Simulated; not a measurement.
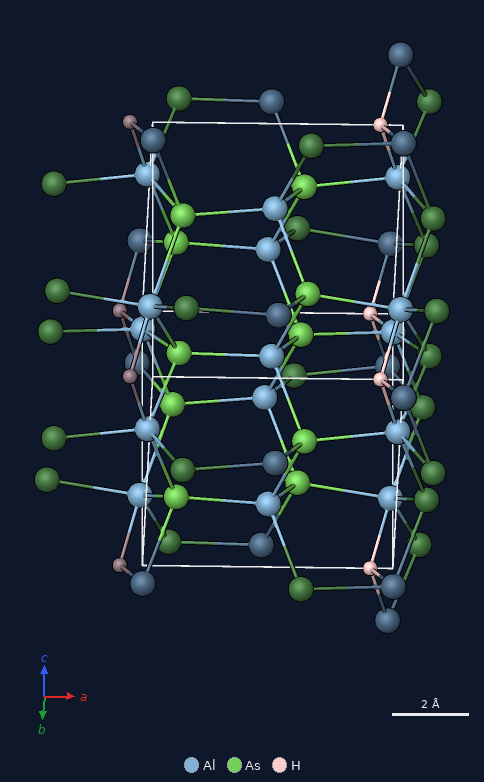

The structure as given in the input (ball-and-stick view of the cell of the calculation, seen at an oblique angle; neighbours outside the cell are drawn fainter). Near neighbours in the crystal (not all of them lie inside the picture): Al has 4 As at 2.46 to 2.65 Å and 1 H at 2.01 Å; Al has 4 As at 2.46 to 2.49 Å; As has 4 Al at 2.46 to 2.65 Å; H has 3 Al at 2.01 Å.

Single-point calculation of Al6As6H (charge −1)

System: Al6As6H (defect cell, 13 atoms in the cell, total charge −1).
Method: DFT, PBE, plane waves, PAW, no spin polarisation.

The structure derives from a Materials Project entry.

Input
```yaml
crystal:
  lattice:
    - [0.0, 0.0, -6.6411715134]
    - [0.0, 7.0003498325, 0.0]
    - [6.0624807903, -3.5001749163, 0.0]
  atoms:
    - { symbol: Al, position: [0.990315945, 0.2759697055, 0.0] }
    - { symbol: Al, position: [0.990315945, 0.7240302945, 0.7240302945] }
    - { symbol: Al, position: [0.990315945, 0.0, 0.2759697055] }
    - { symbol: Al, position: [0.4889334979, 0.3337062573, 0.3337062573] }
    - { symbol: Al, position: [0.4889334979, 0.6662937427, 1.0] }
    - { symbol: Al, position: [0.4889334979, 0.0, 0.6662937427] }
    - { symbol: As, position: [0.6195448169, 0.3323859035, 0.0] }
    - { symbol: As, position: [0.6195448169, 0.6676140965, 0.6676140965] }
    - { symbol: As, position: [0.6195448169, 0.0, 0.3323859035] }
    - { symbol: As, position: [0.1199233555, 0.3653351206, 0.3653351206] }
    - { symbol: As, position: [0.1199233555, 0.6346648794, 1.0] }
    - { symbol: As, position: [0.1199233555, 0.0, 0.6346648794] }
    - { symbol: H, position: [0.9092757255, 0.0, 0.0] }
  host:
    lattice:
      - [4.0416538602, 0.0, 0.0]
      - [-2.0208269301, 3.5001749163, 0.0]
      - [0.0, 0.0, 6.6411715134]
    atoms:
      - { symbol: Al, position: [0.3333333333, 0.6666666667, 0.0006951204] }
      - { symbol: Al, position: [0.6666666667, 0.3333333333, 0.5006951204] }
      - { symbol: As, position: [0.3333333333, 0.6666666667, 0.3753048796] }
      - { symbol: As, position: [0.6666666667, 0.3333333333, 0.8753048796] }
total_charge: -1
basis:
  ecutwfc: 420
  xc_grid: 2
kpoints:
  mp_grid: { grid: [2, 4, 4], shift: [0.5, 0.0, 0.0] }
hamiltonian:
  xc: pbe
scf:
  occupations: { method: gaussian, width: 0.01 }
output:
  forces: true
  eigenvalues: true
```

Run on 4 threads of Intel Xeon @ 2.50GHz (Skylake/Cascade Lake), 189 GiB of memory available, shared host.

Launch command:
```bash
dft run input.yaml --threads 4 --pin off --max-ram 10240MiB --backend cpu --events-out ev --progress --plain --runs-dir out
```

Log
```
Engine: dft, x86_64-unknown-linux-gnu
Pseudopotentials: kind: paw
Pseudopotential: Al, paw, valence charge 3, recommended cutoff 420 eV (normal), Al.paw
Pseudopotential: As, paw, valence charge 15, recommended cutoff 420 eV (normal), As.paw
Pseudopotential: H, paw, valence charge 1, recommended cutoff 420 eV (normal), H.paw
Functional definition: PBE
  parameter kappa = 0.804
  parameter beta = 0.06672455060314922
  exchange = pbe_x(kappa = kappa, mu = beta*pi^2/3)
  correlation = pbe_c(beta = beta)
Crystal: 13 atoms, lattice volume = 281.848 Å³
Basis set: ecut = 420 eV, 5477 PW (Γ), exchange–correlation on 90×96×96 points (8 copies of the dense FFT grid, shifted against one another)
Bands: 68, of which v1, the nominal top of the filled ones, is band 55 counted from 1 (54 counted from 0)
Symmetry: 6 space group operations
Space group: P31m (ITA 157), of the structure as read, at distance tolerance 6.6e-5 Å
k-points: 5 of 32 (time reversal used)
Non-local potential: Al, projectors of the file, l = 0: 2, l = 1: 2, l = 2: 1
Non-local potential: As, projectors of the file, l = 0: 2, l = 1: 2, l = 2: 3, l = 3: 1
Non-local potential: H, projectors of the file, l = 0: 2, l = 1: 1
PAW form: soft (Blöchl's): semilocal exchange-correlation on the pseudo side does not see the compensation charge
PAW one-centre angular grid: Al, 110 points (default); XC on 64 Gauss nodes
PAW one-centre angular grid: As, 590 points (default); XC on 64 Gauss nodes
PAW one-centre angular grid: H, 110 points (default); XC on 64 Gauss nodes
Initial density: superposition of atomic densities (neutral atoms scaled as one to the charged cell's electrons: chi_scale 0, normalization atom), corrected by the library's trained network
Initial wavefunctions: pseudopotential atomic-orbital guess
Functional: x = pbe(κ = 0.804, μ = 0.2195149727645171), c = pbe(β = 0.06672455060314922)
SCF iter   1: F=—  HF=-32376.493119 eV  |F-HF|=—  |Δ(HF+E_count)|=         —  Δρ=1.99e-2  dr2=1.74e0  ethr=1.77e-3  ⟨swp⟩=7.0  Hψ=1427  notcnv=0
preconditioner: auto → Resta (q_TF=auto, 2.332 Å⁻¹)  ε∞=4.6  [insulator: Δε(μ)=1.506 eV  Ē_g=8.194 eV  σ=0.010 eV  W_gap=1.00  n_scr=70 (ndim 8)  ℏωp=15.6 eV  f_vac=0.021  D(μ)=0.00/eV (n_scr^D=0)  ε∞_Penn≈4.6]
SCF iter   2: F=—  HF=-32375.874822 eV  |F-HF|=—  |Δ(HF+E_count)|=   6.18e-1  Δρ=9.79e-3  dr2=3.24e-1  ethr=1.58e-3  ⟨swp⟩=3.0  Hψ=692  notcnv=0  defer=37
SCF iter   3: F=—  HF=-32375.701218 eV  |F-HF|=—  |Δ(HF+E_count)|=   1.74e-1  Δρ=3.05e-3  dr2=2.37e-2  ethr=2.95e-4  ⟨swp⟩=3.8  Hψ=614  notcnv=0  defer=17
automatic band count: iteration 3 solves 64 bands in place of 68: the levels show a gap, and the empty bands left out lie too high to hold charge; the band table lists the bands solved (type scf.n_extra_bands for more)
SCF iter   4: F=—  HF=-32375.689710 eV  |F-HF|=—  |Δ(HF+E_count)|=   1.15e-2  Δρ=7.60e-4  dr2=1.73e-3  ethr=2.15e-5  ⟨swp⟩=3.0  Hψ=629  notcnv=0  defer=17
SCF iter   5: F=—  HF=-32375.689710 eV  |F-HF|=—  |Δ(HF+E_count)|=   7.81e-7  Δρ=1.40e-4  dr2=1.12e-4  ethr=1.58e-6  ⟨swp⟩=3.0  Hψ=606  notcnv=0  defer=17
SCF iter   6: F=—  HF=-32375.689772 eV  |F-HF|=—  |Δ(HF+E_count)|=   6.14e-5  Δρ=4.03e-5  dr2=6.14e-6  ethr=1.02e-7  ⟨swp⟩=2.0  Hψ=578  notcnv=0  defer=17
SCF iter   7: F=—  HF=-32375.689635 eV  |F-HF|=—  |Δ(HF+E_count)|=   1.37e-4  Δρ=1.17e-5  dr2=6.54e-7  ethr=5.58e-9  ⟨swp⟩=2.0  Hψ=595  notcnv=0  defer=17
SCF iter   8: F=—  HF=-32375.689635 eV  |F-HF|=—  |Δ(HF+E_count)|=   3.76e-8  Δρ=5.56e-6  dr2=1.33e-7  ethr=9.09e-11  ⟨swp⟩=12.4  Hψ=1487  notcnv=0
SCF iter   9: F=-32375.689635 eV  HF=-32375.689635 eV  |F-HF|=1.69e-8  |Δ(HF+E_count)|=   1.86e-7  Δρ=1.65e-6  dr2=1.38e-8  ethr=9.09e-11  ⟨swp⟩=4.2  Hψ=1032  notcnv=0
SCF 1 converged in 9 iterations: F = -32375.689635 eV  dr2 = 1.38e-8
  greatest PAW one-centre occupation: 0.999 electrons in one spin orbital (limit 2), on the As atom at site 9 (counted from 0), in its partial waves of l = 2
```

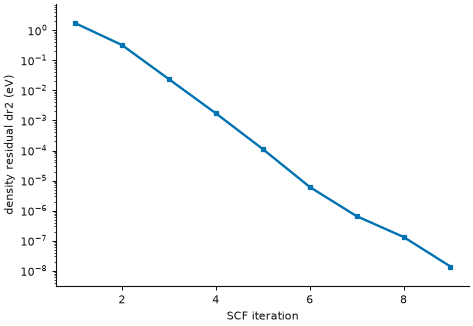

Convergence of the self-consistent field: density residual dr2 against the SCF iteration. The residual falls at every step.

```
SCF converged after 9 iterations
Free energy (F): -32375.689635 eV
Harris-Foulkes:  -32375.689635 eV  (|F-HF|=1.69e-8)
Internal energy: -32375.689635 eV  (E = F + TS)
E sigma→0 (E₀):  -32375.689635 eV
Fermi energy:    6.994125 eV
--- Per-component energies (eV) ---
  E_band       = -1620.131014
  E_kinetic    = 780.232215
  E_local      = -12782.772442  (includes V_loc(G=0)·N_el)
  E_nonlocal   = -3959.553331
  E_hartree    = 6822.883522
  E_xc         = -730.523938
  E_vxc        = -671.261659  (∫ρ·V_xc dr)
  E_paw        = -13817.310115  (= ΣΔE_a)
  E_vpaw       = 1367.455369  (= ΣTr[D̂ρ^β])
  E_aug_tail   = -0.001151  (compensation charges beyond the density's cutoff)
  E_ewald      = -8688.644396
  E_smearing   = -0.000000  (= −TS)
  E_closure    = -0.000000  (closes the sum)
  E_deformation_potential = -12.602052  (in the stress; not in F)
  Σ components = -32375.689635   (vs F -32375.689635, Δ=0.00e0)
--- Forces (eV/Å), atoms counted from 1 ---
  atom   1  Al    -0.00000000    -0.00171584    -0.00332909
  atom   2  Al     0.00148596     0.00085792    -0.00332909
  atom   3  Al    -0.00148596     0.00085792    -0.00332909
  atom   4  Al    -0.01690035    -0.00975742     0.00589214
  atom   5  Al     0.00000000     0.01951484     0.00589214
  atom   6  Al     0.01690035    -0.00975742     0.00589214
  atom   7  As     0.00000000     0.00280163    -0.00377079
  atom   8  As    -0.00242629    -0.00140082    -0.00377079
  atom   9  As     0.00242629    -0.00140082    -0.00377079
  atom  10  As    -0.00359178    -0.00207372     0.00170251
  atom  11  As     0.00000000     0.00414744     0.00170251
  atom  12  As     0.00359178    -0.00207372     0.00170251
  atom  13  H      0.00000000    -0.00000000    -0.00147532
  max |Σ_I F_I| component: 9.01e-6 eV/Å
--- Band table (eV; the first three rows and the last of 5) ---
  k-point 0: bands = ["-28.4532", "-28.4532", "-28.4530", "-28.4510", "-28.4510", "-28.4505", "-28.4461", "-28.4456", "-28.4456", "-28.4432", "-28.4432", "-28.4432", "-28.4394", "-28.4393", "-28.4393", "-28.1549", "-28.1543", "-28.1543", "-28.1539", "-28.1538", "-28.1538", "-28.1469", "-28.1469", "-28.1468", "-28.1378", "-28.1378", "-28.1370", "-28.1359", "-28.1359", "-28.1359", "-5.5614", "-4.5785", "-4.0174", "-4.0174", "-3.7665", "-3.7665", "0.0965", "0.9336", "0.9336", "1.2433", "1.2433", "1.7857", "2.4110", "2.9010", "3.5540", "4.0621", "4.0621", "4.2266", "4.2266", "4.5435", "5.3736", "5.3736", "5.8803", "6.1449", "6.1449", "7.8433", "8.7813", "9.1639", "9.5700", "9.5700", "9.9394", "9.9394", "10.2176", "10.2176"]
  k-point 1: bands = ["-28.4533", "-28.4532", "-28.4530", "-28.4510", "-28.4510", "-28.4504", "-28.4461", "-28.4456", "-28.4456", "-28.4433", "-28.4432", "-28.4431", "-28.4394", "-28.4393", "-28.4393", "-28.1548", "-28.1543", "-28.1543", "-28.1541", "-28.1538", "-28.1537", "-28.1469", "-28.1468", "-28.1468", "-28.1378", "-28.1377", "-28.1372", "-28.1360", "-28.1359", "-28.1358", "-5.3885", "-4.4425", "-4.3198", "-4.1713", "-3.8117", "-3.7727", "-0.0204", "0.8634", "0.9526", "1.2901", "1.5659", "2.3327", "2.9604", "3.3840", "3.4629", "3.7162", "4.0522", "4.1210", "4.2677", "4.4946", "4.8072", "4.9745", "5.5380", "5.7590", "6.0174", "8.7203", "8.9140", "9.1088", "9.3033", "9.5308", "9.7612", "10.0075", "10.1487", "10.5191"]
  k-point 2: bands = ["-28.4533", "-28.4532", "-28.4530", "-28.4510", "-28.4510", "-28.4504", "-28.4460", "-28.4456", "-28.4456", "-28.4433", "-28.4432", "-28.4430", "-28.4395", "-28.4393", "-28.4392", "-28.1546", "-28.1544", "-28.1542", "-28.1541", "-28.1538", "-28.1538", "-28.1469", "-28.1468", "-28.1468", "-28.1378", "-28.1376", "-28.1374", "-28.1360", "-28.1359", "-28.1357", "-4.9438", "-4.8868", "-4.2762", "-4.0981", "-4.0883", "-3.8164", "-0.0951", "0.8185", "1.2720", "1.2848", "2.1813", "2.6796", "2.9597", "3.1631", "3.3266", "3.7462", "4.0343", "4.1447", "4.3047", "4.5874", "4.8711", "5.1444", "5.2779", "5.4377", "5.6289", "7.8539", "8.6901", "8.8761", "9.2544", "9.6709", "9.6783", "9.9107", "10.1791", "10.4564"]
  k-point 4: bands = ["-28.4533", "-28.4531", "-28.4530", "-28.4510", "-28.4510", "-28.4504", "-28.4460", "-28.4456", "-28.4456", "-28.4433", "-28.4433", "-28.4430", "-28.4395", "-28.4393", "-28.4392", "-28.1546", "-28.1544", "-28.1542", "-28.1540", "-28.1539", "-28.1538", "-28.1469", "-28.1468", "-28.1468", "-28.1378", "-28.1376", "-28.1374", "-28.1360", "-28.1358", "-28.1358", "-5.0654", "-4.5439", "-4.5328", "-4.1963", "-3.9126", "-3.8755", "0.1595", "0.8113", "0.9829", "1.4507", "1.8663", "2.4870", "3.0065", "3.1036", "3.2207", "3.8870", "4.0049", "4.4590", "4.6085", "4.7916", "4.8445", "4.9686", "5.2893", "5.6184", "5.7294", "8.1490", "8.2035", "8.4509", "8.7511", "9.0608", "9.2951", "9.8950", "10.0555", "10.2349"]
```

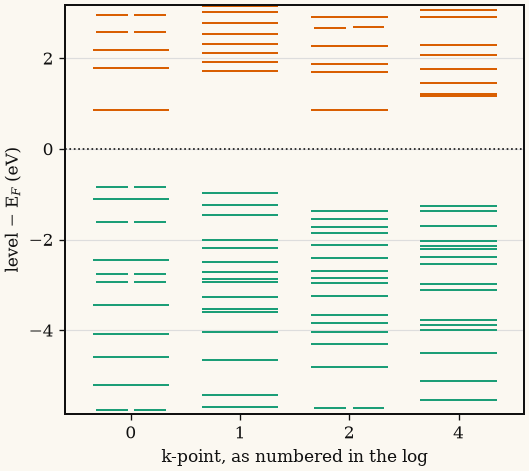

Kohn–Sham levels near the Fermi level (dotted) at the few k-points that the log prints; levels within 0.02 eV of each other stand side by side. Among these points the highest filled and lowest empty levels are 1.70 eV apart, which is the gap on the mesh.

Key numbers

```json
{"quantity": "outcome", "value": "converged"}
{"quantity": "electrons treated", "value": "110"}
{"quantity": "free energy", "value": "−32375.6896 eV"}
{"quantity": "Fermi energy", "value": "6.994 eV"}
{"quantity": "gap on the k-point mesh", "value": "1.70 eV"}
{"quantity": "largest force (length of the vector)", "value": "0.020 eV/Å"}
{"quantity": "wall time", "value": "6.1 s (CPU time 20 s)"}
{"quantity": "peak memory", "value": "0.69 GiB"}
```

Notes

Settings chosen away from the usual ones: kpoints.mp_grid.grid set to [2, 4, 4] (from [2, 3, 3]).
